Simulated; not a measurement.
# Se: electrons along c and perpendicular to it

Selenium (Se) in the trigonal space group P3₂21, a = 4.355 Å and c = 4.949 Å. The plot compares the c axis with directions perpendicular to it, at 300 K. The bands were computed in the unnamed code with PBE on 18 × 18 × 12 k-points. The Boltzmann equation is solved for rigid bands with a constant relaxation time τ. The cell is the measured one.

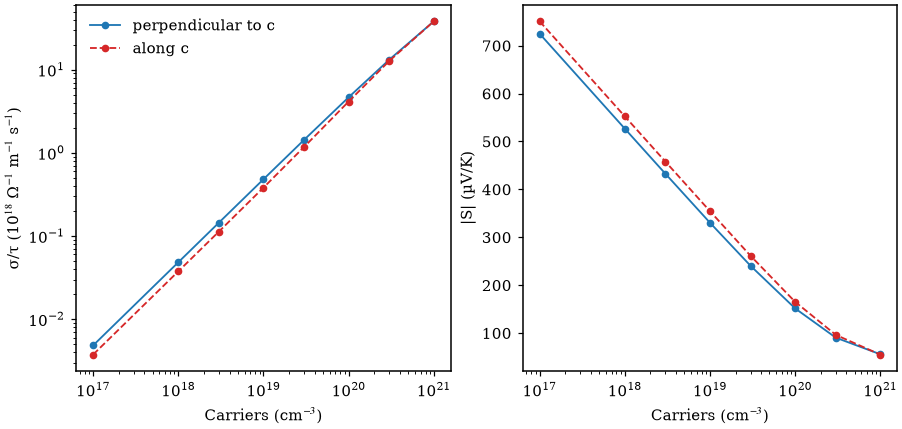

At 10²⁰ electrons per cm³ σ/τ is 1.1 times as large perpendicular to c as along it, while |S| differs by 14 µV/K (152 perpendicular to c, 165 along it). The ratio is that of σ/τ; a relaxation time that depends on direction would change it. Spin–orbit coupling is left out.

Measured cost of this study's runs, whether or not they are used above (unnamed code, PBE, Se, 3 atoms, cutoff 420 eV), all on 2 threads of AMD EPYC 9R45 (Zen 5), shared host:

| run | k-mesh | dense mesh | runs | wall time |
| --- | --- | --- | --- | --- |
| SCF | 6×6×4 | – | 1 | 0.69 s |
| relaxation of atoms | 9×9×6 | – | 1 | 9 s |
| SCF, dense-mesh levels and bands, from a saved state | 9×9×6 | 18×18×12 | 1 | 11 s |
| SCF and states at listed k-points, from a saved state | 9×9×6 | – | 3 | 2.3 to 7.3 s each |
